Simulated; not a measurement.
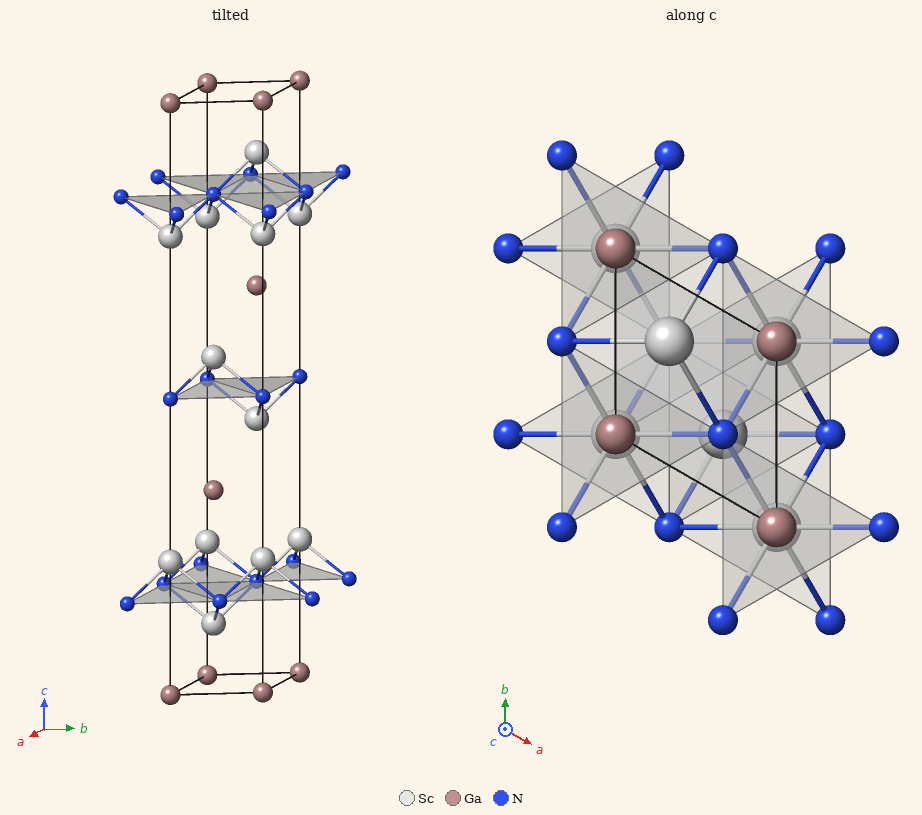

We look at a polyhedral model of the crystal slightly off an axis and along the c axis. The conventional unit cell is drawn as a box. Some atoms of the next cells are drawn as well. Cell: a = 3.23 Å, b = 3.23 Å, c = 21.11 Å, α = 90.00°, β = 90.00°, γ = 120.00°.

The initial geometry was a structure type filled with these elements by a generator (whether the compound takes this form wasn't checked). Earlier steps of the study, as a rule a relaxation of our own, may have changed the cell and positions, so they can lie some per cent off the listed ones. It went into a calculation with the program.

Question: Describe the crystal.

Answer: Its composition is Sc$_{2}$GaN. The atoms follow space group R-3m (No. 166); the Bravais lattice is rhombohedral (trigonal R). Cell content 6 Sc, 3 Ga, 3 N; Z = 3. About every Sc there are three N in a trigonal pyramidal arrangement at about 2.2 Å. N bonds to six Sc in an octahedral arrangement at about 2.2 Å. The bonds build Sc2N layers parallel to (001); Ga atoms get no bond from the drawing's distance rule.

Level of theory and settings: DFT PBE, scalar-relativistic, plane waves, PAW, plane-wave cutoff 420 eV, k-points about 0.13 Å⁻¹ apart, Gaussian smearing of 0.1 eV, no spin polarisation.

Question: What is the band gap, if any?

Answer: A metal: bands cross the Fermi level.

Question: What net charge does each kind of atom have (Bader)?

Answer: Sc +1.53 e; Ga -1.14 e; N -1.91 e.

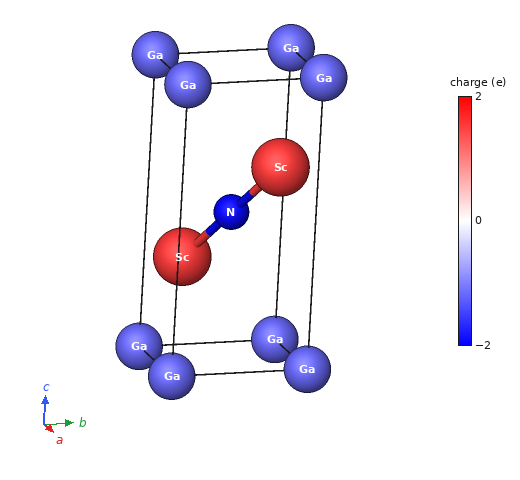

The atoms coloured by those charges. The run's cell of 4 atoms is drawn in a reduced setting, so axes and origin can differ from the first picture.

Question: Is the structure relaxed at this level of theory?

Answer: Yes. The largest force is 0.01 eV/Å. The pressure is 0.0 GPa, close to zero.

Run time: the PBE single point behind this (4 atoms in its input) took 4.6 min (wall time) on one thread of Intel Xeon at 2.5 GHz (Skylake/Cascade Lake), with a peak memory of 1.4 GiB. The command was `dft run input.yaml --threads 1 --pin off --max-ram 2560MiB --backend cpu --events-out ev --progress --plain --runs-dir out`. The host was shared, and the program was a development build.
